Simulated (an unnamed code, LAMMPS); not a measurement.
# Amorphous SiO2 (84 atoms), relaxed: mesh and functional compared

Which bonds does the relaxation leave, and how do the Kohn-Sham gap, forces and pressure change with k-mesh and functional?

Calculated with the unnamed code: Kohn-Sham DFT, PBE, PAW (set soft_2), plane waves; cutoff 420 eV, Γ point, fermi-dirac smearing of 0.025 eV.

**The cell**

Density at the start: 2.20 g/cm³. The cell holds 84 atoms: 28 Si and 56 O. Its edges and angles: a = 10.829 Å, b = 10.829 Å, c = 10.829 Å, α = 90.0°, β = 90.0°, γ = 90.0°. 84 atoms (28 Si, 56 O) placed at random at 2.2 g/cm³, melted at 5000 K for 10 ps at fixed volume with the Morse and Coulomb pair potential with partial charges (Pedone, Malavasi, Menziani, Cormack and Segre, J. Phys. Chem. B 110, 11780 (2006)). Quenched from 5000 K to 300 K at 50 K/ps and fixed volume, held 5 ps, then minimised at fixed cell.

Cell and atoms were relaxed with PBE. The walk converged after 7 steps by the program's count, with a largest force component of 0.00534 eV/Å; it began at an r.m.s. force component of 0.69 eV/Å. The edges went from 10.829, 10.829, 10.829 to 10.736, 10.500, 10.892 Å, and the volume from 15.117 to 14.538 Å³ an atom (-3.8 %).

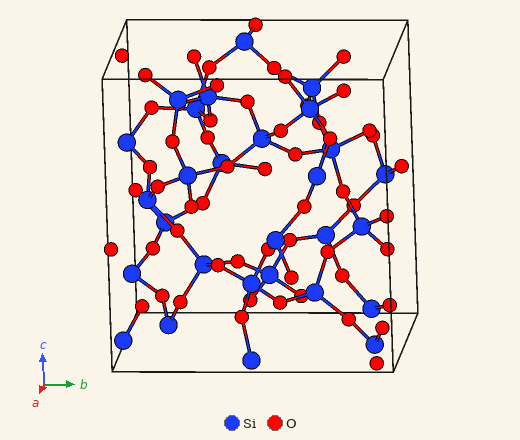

The relaxed cell. Bonds to atoms that aren't drawn are left out. Some periodic images of atoms are drawn too.

The input of the reference single point:

```yaml
crystal:
  lattice:
    - [10.72135, 0.44099, -0.33475]
    - [0.44099, 10.49085, -0.05406]
    - [-0.33475, -0.05406, 10.88689]
  atoms:
    - { symbol: Si, position: [0.75042, 0.26939, 0.62016] }
    - { symbol: Si, position: [0.46128, 0.85485, 0.38885] }
    - { symbol: Si, position: [0.95139, 0.74797, 0.65974] }
    - { symbol: Si, position: [0.27443, 0.01382, 0.18812] }
    [... 78 atom lines left out ...]
    - { symbol: O, position: [0.35806, 0.3195, 0.72952] }
    - { symbol: O, position: [0.26045, 0.10229, 0.75275] }
kpoints:
  mp_grid: { grid: [1, 1, 1] }
hamiltonian:
  xc: pbe
scf:
  occupations: { method: fermi_dirac, width: 0.025 }
output:
  forces: true
  stress: true
  populations: true
  dos:
    method: { smearing: { sigma: 0.08 } }
    de: 0.05
    projected: { site_lists: { O: [O], Si: [Si] } }
  eigenvalues: true
  write_density: true
  write_potential: true
  volumetric_format: npy
```

**Bonds after relaxation**

Bonds by pair of elements; cutoffs follow the first minimum of g(r), held within bounds set by covalent radii, and pairs that aren't listed don't count as bonded:

```tsv
pair A-B	cutoff (Å)	bonds	mean length (Å)	spread (Å)	shortest (Å)	B about A	A about B
O-Si	2.08	112	1.63	0.011	1.61	2	4
```

How many atoms have how many bonded neighbours:

```tsv
element	mean	2	4
O	2	56	0
Si	4	0	28
```

**Beside experiment**

**Experiments to compare with.** The density of pristine, uncompressed silica glass was measured at room temperature as a reference for densified samples (“Siliceous zeolite-derived topology of amorphous silica”, 2023, PMC10710485): density 2.2 g/cm³. A silica glass plate was measured by high-energy x-ray diffraction at 20 K and the Si-O distance was taken from the first PDF peak (“Polyhedral units and network connectivity in calcium aluminosilicate glasses from high-energy x-ray diffraction”, 2000, arxiv:cond-mat/0007490): nearest Si–O distance 1.61 Å; number of O about Si 4. The nearest silicon-silicon distance in amorphous silica was obtained by fitting a symmetric peak to the measured radial distribution (as quoted in “New insights into the origin of the first sharp diffraction peak in amorphous silica from an analysis of chemical and radial ordering”, 2024, arxiv:2403.10632): nearest Si–Si distance 3.08 Å; nearest O–O distance 2.63 Å. The mean Si-O-Si angle was obtained by reanalysing earlier high-energy photon diffraction data in combination with published neutron diffraction data on silica glass (“Bond angle distribution in amorphous germania and silica”, 1996, arxiv:chem-ph/9603004): Si–O–Si angle 148.3 °.

Calculation beside experiment:

```tsv
quantity	measured	this cell	difference	method of the measurement
density	2.2 g/cm³	2.29 g/cm³	+4.0 %	tabulated bulk density
nearest Si–O distance	1.61 Å	1.63 Å	+1.4 %	high-energy XRD, PDF Gaussian fit
nearest Si–Si distance	3.08 Å	3.09 Å	+0.3 %	diffraction, Gaussian radial peak fit
nearest O–O distance	2.63 Å	2.66 Å	+1.1 %	diffraction, Gaussian radial peak fit
number of O about Si	4	4	+0.0 %	high-energy XRD, PDF Gaussian fit
Si–O–Si angle	148.3 °	144 °	-3.1 %	x-ray and neutron diffraction, model fit
```

The cell differs from the measured distances by up to 1.4 %, neighbour counts by up to 0.0 %, angles by up to 3.1 % and density by up to 4.0 %. Distances of this cell are positions of the first main peak of g(r), or bond means where the peak is narrow; means over all bonds within a cutoff lie farther out for broad shells. The network comes from the model that made the cell; DFT moved the atoms only locally, and no bond changed. Our coordination numbers hang on a cutoff, and experiments count neighbours in their own ways.

**Levels of theory**

Single points at the relaxed geometry:

```
functional  k-mesh  Kohn-Sham gap (eV)  pressure (GPa)  r.m.s. force component (eV/Å)  SCF cycles     time
       PBE   1×1×1               5.404           -0.01                          0.003           8     15 s
       PBE   2×2×2               5.394            0.00                          0.003           8  2.1 min
     HSE06   1×1×1               7.232           -4.74                          0.185          15  3.4 min
    r2SCAN   1×1×1               6.085           -4.65                          0.156           9     40 s
    PBEsol   1×1×1               5.355           -2.40                          0.060           9     14 s
```

The gap is that between the highest filled and lowest empty Kohn-Sham level on the run's k-points. Cutoffs: 420 eV for PBE, HSE06 and PBEsol; 500 eV for r2SCAN. Times come from shared hosts and are rough.

**Findings**

By these cutoffs 100 % of O atoms have 2 and 100 % of Si atoms have 4 neighbours. The Kohn-Sham gap is 5.40 eV with PBE on the 1×1×1 mesh and 5.39 eV on 2×2×2. On the 1×1×1 mesh HSE06 changes the gap by +1.83 eV against PBE. Carrying that shift over to the 2×2×2 mesh gives 5.39 + 1.83 = 7.22 eV, an estimate that takes the shift to be alike at all k-points. On the reference's mesh the gap changes with r2SCAN by +0.68 eV and PBEsol by -0.05 eV. Against the reference the pressure changes with HSE06 by -4.7 GPa, r2SCAN by -4.6 GPa and PBEsol by -2.4 GPa; a negative change means a smaller volume than PBE would take. The denser mesh moves the energy by -0.3 meV/atom and the pressure by +0.00 GPa.

Limits: All single points share the geometry relaxed with PBE. The volume changed by -3.8 % on relaxing; in so small a cell, on this mesh and at this cutoff, the relaxed density is rough. One sample; tail or defect levels can set the gap of a disordered cell. The quench rate of 50 K/ps is many orders above laboratory rates, so the cell is likely richer in defects and strain than a real sample. The network of bonds at the start is that of the classical potential that made the cell, and needn't be the one that DFT or experiment would give. In some runs the program notes that the exchange-correlation potential is rough where the density is thin, the exchange threshold is loose for the stress and the SCF threshold is loose for the stress.

Wall times in the study that this comes from, which may hold more runs than are used here (SiO2, 84 atoms), on shared hosts:

| program | run | level | k-mesh | cutoff | hardware | wall time |
| --- | --- | --- | --- | --- | --- | --- |
| unnamed code | SCF | PBE | 1×1×1 | 420 eV | 4 threads of Arm Neoverse V1 | 9.4 s |
| unnamed code | cell relaxation | PBE | 1×1×1 | 420 eV | 4 threads of Arm Neoverse V1 | 88 s |
| unnamed code | SCF and DOS | PBE | 1×1×1 | 420 eV | 4 threads of Arm Neoverse V1 | 15 s |
| unnamed code | SCF and DOS | PBE | 2×2×2 | 420 eV | 4 threads of Arm Neoverse V1 | 2.1 min |
| unnamed code | SCF and DOS | HSE06 | 1×1×1 | 420 eV | 4 threads of Arm Neoverse V1 | 3.4 min |
| unnamed code | SCF and DOS | r2SCAN | 1×1×1 | 500 eV | 4 threads of Arm Neoverse V1 | 40 s |
| unnamed code | SCF and DOS | PBEsol | 1×1×1 | 420 eV | 4 threads of Arm Neoverse V1 | 14 s |

[Logs are printed without paths, hosts, clocks, repeated set-up lines and the standing remarks that a program may print on its own settings, such as how far it seeks lower states.]

[Hosts, paths, dates, database ids (printed as entryN), source tags and the programs' standing remarks are cut or masked in the printed files.]
